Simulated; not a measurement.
Molecular dynamics, with input and output: C₅H₆ (part 1 of 3)

The run: molecular dynamics of C₅H₆, SMILES C=CC1=CC1. Method and program: UKS r2SCAN-d3bj/6-31G*.

The geometry comes from this level: PBE0-D4/def2-TZVP. Figures and captions count atoms from 1; the log counts them from 0 in places.

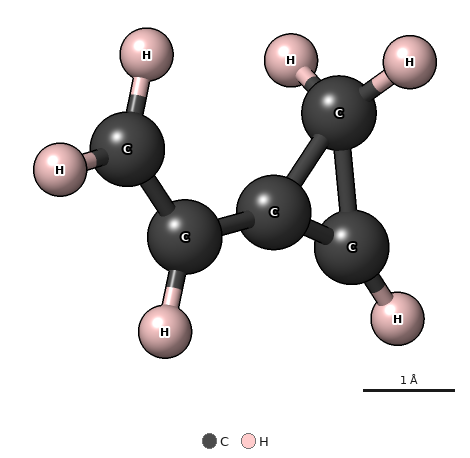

*The structure as given in the input (ball-and-stick view, seen at a tilt).*

Bond lengths as drawn: C–C 1.30 to 1.50 Å and C–H 1.08 to 1.09 Å.

The input
```yaml
crystal:
  periodic: [false, false, false]
  atoms:
    - {symbol: C, position_ang: [0.215516, 0.652217, -1.835705]}
    - {symbol: C, position_ang: [-0.669930, 0.118174, -0.993983]}
    - {symbol: C, position_ang: [-0.342556, -0.222127, 0.353845]}
    - {symbol: C, position_ang: [-0.651902, -0.692283, 1.520633]}
    - {symbol: C, position_ang: [0.760223, -0.224425, 1.366801]}
    - {symbol: H, position_ang: [1.233266, 0.849649, -1.517913]}
    - {symbol: H, position_ang: [-0.052088, 0.903354, -2.854654]}
    - {symbol: H, position_ang: [-1.688559, -0.077254, -1.318417]}
    - {symbol: H, position_ang: [-1.374249, -1.124074, 2.191856]}
    - {symbol: H, position_ang: [1.070338, 0.716187, 1.825422]}
    - {symbol: H, position_ang: [1.565442, -0.956417, 1.282714]}
basis:
  gaussian: {orbitals: "6-31G*"}
magnetization: {spin_polarized: true, initial_magnetization: 0}
hamiltonian: {xc: {name: r2SCAN}, dispersion: d3bj}
md: {timestep: 1 fs, n_steps: 50, ensemble: nve, temperature: 500, initial_velocities: maxwell_boltzmann, seed: 474}
```

Command:
```bash
dft run in.yaml --threads 2 --pin off --events-out ev --progress --plain --max-ram 4352MiB
```

The program's output
```
Warning: the engine holds no damping parameters fitted to this dispersion correction and functional, so the run takes those fitted to r2scan beside the three-body term, which d3bj leaves out (hamiltonian.dispersion, under Limitations)
Functional definition: r2SCAN
  name "r2SCAN"
  cite "Furness, Kaplan, Ning, Perdew & Sun, J. Phys. Chem. Lett. 11, 8208 (2020) doi:10.1021/acs.jpclett.0c02405"
  cite "Furness, Kaplan, Ning, Perdew & Sun, J. Phys. Chem. Lett. 11, 9248 (2020) doi:10.1021/acs.jpclett.0c03077"
  parent r2scan
  parameter k0 = 0.174
  parameter k1 = 0.065
  parameter a1 = 4.9479
  exchange = r2scan_x(k0 = k0, k1 = k1, a1 = a1)
  correlation = r2scan_c
1083 factors; their error is unknown
mean field evaluation 1: about -5269.5932 eV, gradient 3.6e1 eV
mean field evaluation 2: about -5268.0632 eV, gradient 4.0e1 eV
mean field evaluation 4: about -5276.2413 eV, gradient 3.3e0 eV
mean field evaluation 8: about -5276.3021 eV, gradient 2.1e-1 eV
mean field evaluation 16: about -5276.2071 eV, gradient 1.8e-4 eV
mean field -5276.20705392 eV, -193.8970328901 hartree, gradient 5.1e-5 eV, S^2 0.000000; 1 other end points of the search recorded, 0 dependent functions left out
the calculation of the forces begins
reference -5276.20706150 eV, -193.8970331684 hartree; 18, 18 occupied and 69, 69 virtual orbitals, 1083 factors
md step     0: t =     0.00 fs  T =   500.0 K  F+E_penalty+E_count = -5276.26654075 eV  E_kin = 0.581670 eV  conserved = -5275.68487076 eV  (50 SCF iters)
these checks for a lower state are left out or cut short: starts, cluster_reference, orbital_swaps, neighbouring_geometries, increment
1083 factors; their error is unknown
mean field evaluation 32: about -5276.1441 eV, gradient 1.6e-5 eV
mean field -5276.14406525 eV, -193.8947180992 hartree, gradient 1.7e-5 eV, S^2 0.000000; 0 other end points of the search recorded, 0 dependent functions left out
the calculation of the forces begins
reference -5276.14407280 eV, -193.8947183764 hartree; 18, 18 occupied and 69, 69 virtual orbitals, 1083 factors
md step     1: t =     1.00 fs  T =   449.6 K  F+E_penalty+E_count = -5276.20357294 eV  E_kin = 0.523028 eV  conserved = -5275.68054519 eV  (42 SCF iters)
[... from here on the SCF iterations and repeated set-up lines of each step are left out, up to the last step ...]
md step     2: t =     2.00 fs  T =   374.7 K  F+E_penalty+E_count = -5276.11033088 eV  E_kin = 0.435935 eV  conserved = -5275.67439553 eV  (40 SCF iters)
md step     3: t =     3.00 fs  T =   337.3 K  F+E_penalty+E_count = -5276.06980267 eV  E_kin = 0.392418 eV  conserved = -5275.67738443 eV  (40 SCF iters)
md step     4: t =     4.00 fs  T =   313.4 K  F+E_penalty+E_count = -5276.04616598 eV  E_kin = 0.364559 eV  conserved = -5275.68160721 eV  (41 SCF iters)
md step     5: t =     5.00 fs  T =   258.3 K  F+E_penalty+E_count = -5275.98006318 eV  E_kin = 0.300533 eV  conserved = -5275.67952975 eV  (40 SCF iters)
md step     6: t =     6.00 fs  T =   189.7 K  F+E_penalty+E_count = -5275.89636327 eV  E_kin = 0.220697 eV  conserved = -5275.67566599 eV  (40 SCF iters)
md step     7: t =     7.00 fs  T =   152.5 K  F+E_penalty+E_count = -5275.85168636 eV  E_kin = 0.177463 eV  conserved = -5275.67422322 eV  (41 SCF iters)
md step     8: t =     8.00 fs  T =   165.6 K  F+E_penalty+E_count = -5275.86859217 eV  E_kin = 0.192600 eV  conserved = -5275.67599199 eV  (42 SCF iters)
md step     9: t =     9.00 fs  T =   206.1 K  F+E_penalty+E_count = -5275.91951284 eV  E_kin = 0.239720 eV  conserved = -5275.67979328 eV  (58 SCF iters)
md step    10: t =    10.00 fs  T =   228.1 K  F+E_penalty+E_count = -5275.94752049 eV  E_kin = 0.265415 eV  conserved = -5275.68210536 eV  (57 SCF iters)
md step    11: t =    11.00 fs  T =   210.8 K  F+E_penalty+E_count = -5275.92378836 eV  E_kin = 0.245248 eV  conserved = -5275.67854002 eV  (57 SCF iters)
md step    12: t =    12.00 fs  T =   198.0 K  F+E_penalty+E_count = -5275.90384850 eV  E_kin = 0.230292 eV  conserved = -5275.67355634 eV  (52 SCF iters)
md step    13: t =    13.00 fs  T =   238.9 K  F+E_penalty+E_count = -5275.95500098 eV  E_kin = 0.277954 eV  conserved = -5275.67704744 eV  (54 SCF iters)
md step    14: t =    14.00 fs  T =   298.8 K  F+E_penalty+E_count = -5276.03003118 eV  E_kin = 0.347558 eV  conserved = -5275.68247336 eV  (58 SCF iters)
md step    15: t =    15.00 fs  T =   315.6 K  F+E_penalty+E_count = -5276.04905769 eV  E_kin = 0.367124 eV  conserved = -5275.68193393 eV  (68 SCF iters)
md step    16: t =    16.00 fs  T =   288.0 K  F+E_penalty+E_count = -5276.01340368 eV  E_kin = 0.335001 eV  conserved = -5275.67840313 eV  (43 SCF iters)
md step    17: t =    17.00 fs  T =   256.5 K  F+E_penalty+E_count = -5275.97434478 eV  E_kin = 0.298346 eV  conserved = -5275.67599887 eV  (42 SCF iters)
md step    18: t =    18.00 fs  T =   251.8 K  F+E_penalty+E_count = -5275.96934979 eV  E_kin = 0.292983 eV  conserved = -5275.67636729 eV  (41 SCF iters)
md step    19: t =    19.00 fs  T =   269.3 K  F+E_penalty+E_count = -5275.99263137 eV  E_kin = 0.313267 eV  conserved = -5275.67936404 eV  (41 SCF iters)
md step    20: t =    20.00 fs  T =   272.3 K  F+E_penalty+E_count = -5275.99908227 eV  E_kin = 0.316834 eV  conserved = -5275.68224800 eV  (40 SCF iters)
md step    21: t =    21.00 fs  T =   233.3 K  F+E_penalty+E_count = -5275.95100652 eV  E_kin = 0.271349 eV  conserved = -5275.67965744 eV  (68 SCF iters)
md step    22: t =    22.00 fs  T =   188.3 K  F+E_penalty+E_count = -5275.89201128 eV  E_kin = 0.219048 eV  conserved = -5275.67296284 eV  (39 SCF iters)
md step    23: t =    23.00 fs  T =   205.5 K  F+E_penalty+E_count = -5275.91343670 eV  E_kin = 0.239026 eV  conserved = -5275.67441035 eV  (40 SCF iters)
md step    24: t =    24.00 fs  T =   270.6 K  F+E_penalty+E_count = -5275.99608009 eV  E_kin = 0.314803 eV  conserved = -5275.68127666 eV  (41 SCF iters)
md step    25: t =    25.00 fs  T =   310.2 K  F+E_penalty+E_count = -5276.04325919 eV  E_kin = 0.360832 eV  conserved = -5275.68242750 eV  (41 SCF iters)
md step    26: t =    26.00 fs  T =   302.7 K  F+E_penalty+E_count = -5276.03126872 eV  E_kin = 0.352111 eV  conserved = -5275.67915808 eV  (40 SCF iters)
md step    27: t =    27.00 fs  T =   283.3 K  F+E_penalty+E_count = -5276.00584293 eV  E_kin = 0.329563 eV  conserved = -5275.67627963 eV  (41 SCF iters)
md step    28: t =    28.00 fs  T =   288.1 K  F+E_penalty+E_count = -5276.01122513 eV  E_kin = 0.335131 eV  conserved = -5275.67609411 eV  (43 SCF iters)
md step    29: t =    29.00 fs  T =   319.0 K  F+E_penalty+E_count = -5276.05005392 eV  E_kin = 0.371142 eV  conserved = -5275.67891204 eV  (54 SCF iters)
md step    30: t =    30.00 fs  T =   340.7 K  F+E_penalty+E_count = -5276.07901566 eV  E_kin = 0.396393 eV  conserved = -5275.68262216 eV  (54 SCF iters)
md step    31: t =    31.00 fs  T =   313.1 K  F+E_penalty+E_count = -5276.04623378 eV  E_kin = 0.364205 eV  conserved = -5275.68202859 eV  (56 SCF iters)
md step    32: t =    32.00 fs  T =   250.4 K  F+E_penalty+E_count = -5275.96711329 eV  E_kin = 0.291326 eV  conserved = -5275.67578775 eV  (54 SCF iters)
md step    33: t =    33.00 fs  T =   219.0 K  F+E_penalty+E_count = -5275.92943542 eV  E_kin = 0.254818 eV  conserved = -5275.67461751 eV  (56 SCF iters)
md step    34: t =    34.00 fs  T =   230.7 K  F+E_penalty+E_count = -5275.94896972 eV  E_kin = 0.268396 eV  conserved = -5275.68057364 eV  (55 SCF iters)
md step    35: t =    35.00 fs  T =   224.3 K  F+E_penalty+E_count = -5275.94342178 eV  E_kin = 0.260902 eV  conserved = -5275.68251981 eV  (54 SCF iters)
md step    36: t =    36.00 fs  T =   171.7 K  F+E_penalty+E_count = -5275.87887035 eV  E_kin = 0.199772 eV  conserved = -5275.67909846 eV  (43 SCF iters)
md step    37: t =    37.00 fs  T =   109.5 K  F+E_penalty+E_count = -5275.80244745 eV  E_kin = 0.127357 eV  conserved = -5275.67509071 eV  (42 SCF iters)
md step    38: t =    38.00 fs  T =    86.9 K  F+E_penalty+E_count = -5275.77494720 eV  E_kin = 0.101121 eV  conserved = -5275.67382583 eV  (41 SCF iters)
md step    39: t =    39.00 fs  T =   119.5 K  F+E_penalty+E_count = -5275.81548809 eV  E_kin = 0.139016 eV  conserved = -5275.67647194 eV  (43 SCF iters)
md step    40: t =    40.00 fs  T =   174.1 K  F+E_penalty+E_count = -5275.88356106 eV  E_kin = 0.202480 eV  conserved = -5275.68108075 eV  (41 SCF iters)
md step    41: t =    41.00 fs  T =   200.0 K  F+E_penalty+E_count = -5275.91418052 eV  E_kin = 0.232611 eV  conserved = -5275.68157000 eV  (41 SCF iters)
md step    42: t =    42.00 fs  T =   198.9 K  F+E_penalty+E_count = -5275.90695098 eV  E_kin = 0.231340 eV  conserved = -5275.67561096 eV  (40 SCF iters)
md step    43: t =    43.00 fs  T =   231.3 K  F+E_penalty+E_count = -5275.94385286 eV  E_kin = 0.269095 eV  conserved = -5275.67475761 eV  (42 SCF iters)
md step    44: t =    44.00 fs  T =   304.4 K  F+E_penalty+E_count = -5276.03537305 eV  E_kin = 0.354066 eV  conserved = -5275.68130669 eV  (42 SCF iters)
md step    45: t =    45.00 fs  T =   350.0 K  F+E_penalty+E_count = -5276.09080945 eV  E_kin = 0.407209 eV  conserved = -5275.68360053 eV  (42 SCF iters)
md step    46: t =    46.00 fs  T =   334.8 K  F+E_penalty+E_count = -5276.07012494 eV  E_kin = 0.389446 eV  conserved = -5275.68067917 eV  (43 SCF iters)
md step    47: t =    47.00 fs  T =   288.7 K  F+E_penalty+E_count = -5276.01293343 eV  E_kin = 0.335891 eV  conserved = -5275.67704245 eV  (44 SCF iters)
md step    48: t =    48.00 fs  T =   257.9 K  F+E_penalty+E_count = -5275.97531166 eV  E_kin = 0.299989 eV  conserved = -5275.67532248 eV  (43 SCF iters)
md step    49: t =    49.00 fs  T =   264.4 K  F+E_penalty+E_count = -5275.98417572 eV  E_kin = 0.307531 eV  conserved = -5275.67664470 eV  (55 SCF iters)
these checks for a lower state are left out or cut short: starts, cluster_reference, orbital_swaps, neighbouring_geometries, increment
1083 factors; their error is unknown
mean field -5275.95907824 eV, -193.8879199517 hartree, gradient 4.5e-5 eV, S^2 0.000000; 0 other end points of the search recorded, 0 dependent functions left out
the calculation of the forces begins
reference -5275.95908586 eV, -193.8879202318 hartree; 18, 18 occupied and 69, 69 virtual orbitals, 1083 factors
1083 factors; their error is unknown
mean field evaluation 480: about -5275.9591 eV, gradient 5.4e-2 eV
mean field -5275.95907824 eV, -193.8879199517 hartree, gradient 2.2e-5 eV, S^2 0.000000; 2 other end points of the search recorded, 0 dependent functions left out
the calculation of the forces begins
reference -5275.95908586 eV, -193.8879202318 hartree; 18, 18 occupied and 69, 69 virtual orbitals, 1083 factors
md step    50: t =    50.00 fs  T =   290.7 K  F+E_penalty+E_count = -5276.01851369 eV  E_kin = 0.338136 eV  conserved = -5275.68037726 eV  (82 SCF iters)
```

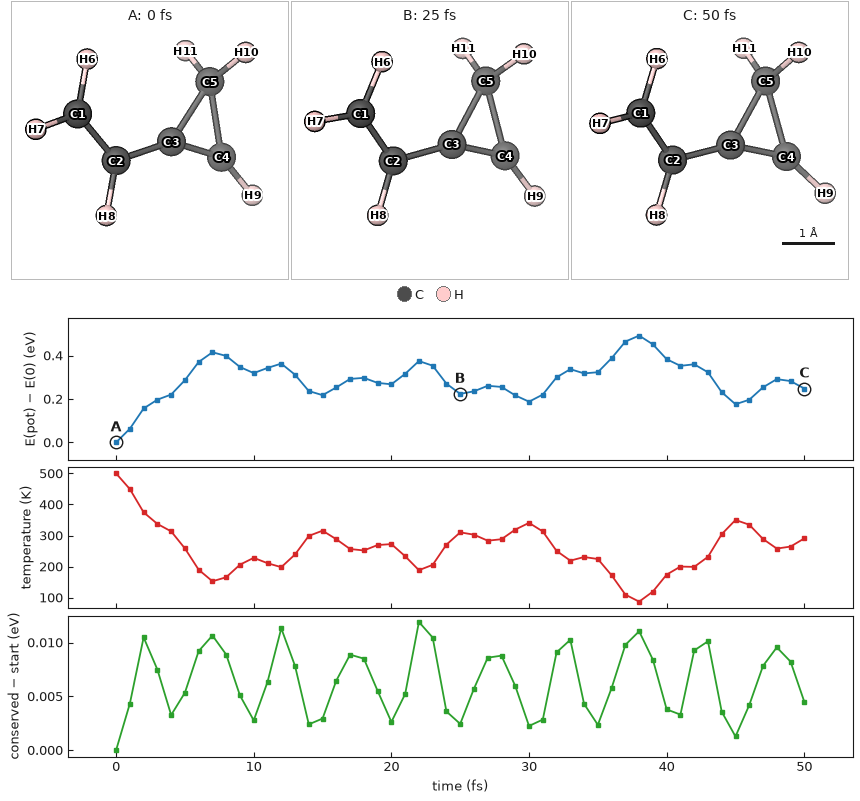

*Frames of the molecular dynamics (ball-and-stick, seen at a tilt) above the curves, on which the letters mark them.*

The trajectory kept here has 51 frames over 50 fs. The temperature starts at 500 K, ranges from 87 to 500 K and averages 249 K over the second half. The potential energy ends 0.248 eV above its first value. The conserved quantity stays within 0.012 eV. After an unweighted best fit of the last frame on the first, the root-mean-square displacement is 0.17 Å, and H9 has moved furthest (0.28 Å).

```
Total energy: -5276.01852131 eV, -193.8901044445 hartree
Atom 0 at     0.208410     0.745807    -1.801203 Å, force     0.535987    -0.478157     1.132962 eV/Å
Atom 1 at    -0.628270     0.004054    -1.017988 Å, force    -1.000362     1.117445    -2.136736 eV/Å
Atom 2 at    -0.401486    -0.254660     0.335690 Å, force     1.289339    -0.930205     1.775356 eV/Å
Atom 3 at    -0.669915    -0.598141     1.581062 Å, force    -0.063316    -0.525860    -0.181610 eV/Å
Atom 4 at     0.790943    -0.293413     1.307721 Å, force    -0.758101     1.194710     0.415696 eV/Å
Atom 5 at     1.184843     1.048976    -1.391692 Å, force    -0.348601    -0.066570    -0.053680 eV/Å
Atom 6 at     0.023402     1.082484    -2.813415 Å, force    -0.384750    -0.266914    -0.138869 eV/Å
Atom 7 at    -1.616129    -0.277851    -1.435259 Å, force     0.418289     0.080306     0.201996 eV/Å
Atom 8 at    -1.410441    -0.886503     2.360006 Å, force     0.627422     0.240294    -0.746747 eV/Å
Atom 9 at     1.085754     0.705580     1.687839 Å, force     0.439836    -0.442850    -0.147893 eV/Å
Atom 10 at     1.625777    -1.028682     1.276713 Å, force    -0.755743     0.077800    -0.120475 eV/Å
Dipole moment:    -0.079719     0.032874    -0.087059 e Å
```

Trajectory as extended XYZ (Å, eV, eV/Å), 41 of the 51 frames kept, from step=0 to step=50
```
11
Properties=species:S:1:pos:R:3:forces:R:3 step=0 time_fs=0.0 energy=-5276.26654 temperature=500.0
C     0.2155    0.6522   -1.8357    0.3354   0.2087  -0.3372
C    -0.6699    0.1182   -0.9940   -0.3099  -0.1939   0.3158
C    -0.3426   -0.2221    0.3538   -0.0506   0.2146  -0.7068
C    -0.6519   -0.6923    1.5206   -0.2179  -0.2513   0.5759
C     0.7602   -0.2244    1.3668    0.1556   0.0136   0.0997
H     1.2333    0.8496   -1.5179    0.1450   0.0322   0.0322
H    -0.0521    0.9034   -2.8547   -0.0176   0.0417  -0.1442
H    -1.6886   -0.0773   -1.3184   -0.1604  -0.0342  -0.0420
H    -1.3742   -1.1241    2.1919   -0.1249  -0.0783   0.1278
H     1.0703    0.7162    1.8254    0.0822   0.1601   0.0838
H     1.5654   -0.9564    1.2827    0.1629  -0.1133  -0.0049
11
Properties=species:S:1:pos:R:3:forces:R:3 step=1 time_fs=1.0 energy=-5276.20357 temperature=449.6
C     0.2132    0.6533   -1.8296    0.2832   0.3392  -0.8933
C    -0.6747    0.1165   -1.0006   -0.2108  -0.3442   0.6974
C    -0.3400   -0.2189    0.3580   -0.2931   0.2946  -1.1891
C    -0.6504   -0.6975    1.5184    0.6995   0.4989  -0.1511
C     0.7576   -0.2229    1.3705    0.3573  -0.1840  -0.0745
H     1.2215    0.8544   -1.5207    0.5057   0.1060   0.2664
H    -0.0264    0.9041   -2.8608   -0.1096  -0.0326   0.0196
H    -1.6775   -0.0979   -1.3524   -0.2780  -0.0523   0.0669
H    -1.3455   -1.0732    2.1923   -1.2081  -0.7094   1.1024
H     1.1082    0.7080    1.8180   -0.0705   0.2178   0.1330
H     1.5406   -0.9727    1.2724    0.3244  -0.1338   0.0223
11
Properties=species:S:1:pos:R:3:forces:R:3 step=2 time_fs=2.0 energy=-5276.11033 temperature=374.7
C     0.2111    0.6547   -1.8242    0.3539   0.4673  -1.3355
C    -0.6797    0.1145   -1.0068   -0.1800  -0.4704   0.9503
C    -0.3376   -0.2154    0.3611   -0.5263   0.3433  -1.5889
C    -0.6484   -0.7022    1.5160    1.1480   0.9040  -0.4909
C     0.7553   -0.2214    1.3742    0.6671  -0.3562  -0.2156
H     1.2146    0.8601   -1.5210    0.6858   0.1494   0.4352
H    -0.0019    0.9046   -2.8667   -0.1975  -0.1004   0.1765
H    -1.6690   -0.1191   -1.3858   -0.2861  -0.0473   0.2042
H    -1.3283   -1.0291    2.2032   -1.8232  -0.9938   1.6733
H     1.1455    0.7018    1.8118   -0.2446   0.1724   0.1309
H     1.5189   -0.9902    1.2622    0.4029  -0.0684   0.0605
11
Properties=species:S:1:pos:R:3:forces:R:3 step=4 time_fs=4.0 energy=-5276.04617 temperature=313.4
C     0.2081    0.6587   -1.8167    1.0077   0.6623  -1.5130
C    -0.6900    0.1093   -1.0166   -0.1508  -0.5982   1.0247
C    -0.3343   -0.2076    0.3634   -0.9157   0.3513  -2.0806
C    -0.6420   -0.7097    1.5105   -0.4229   0.5534   1.3366
C     0.7527   -0.2196    1.3810    1.4196  -0.6890  -0.4638
H     1.2195    0.8758   -1.5085    0.2584   0.0835   0.4636
H     0.0409    0.9022   -2.8725   -0.3510  -0.1563   0.2687
H    -1.6596   -0.1625   -1.4451   -0.0730   0.0331   0.5253
H    -1.3432   -0.9677    2.2696   -0.5508  -0.4297   0.2240
H     1.2111    0.6934    1.8029   -0.5994  -0.0648   0.0523
H     1.4871   -1.0258    1.2441    0.3780   0.2545   0.1622
```

Run time: the run behind this (11 atoms in its input) took 3.5 min of wall time on 2 threads of Intel Xeon 6975P-C. The host was shared, and the program was a development build.
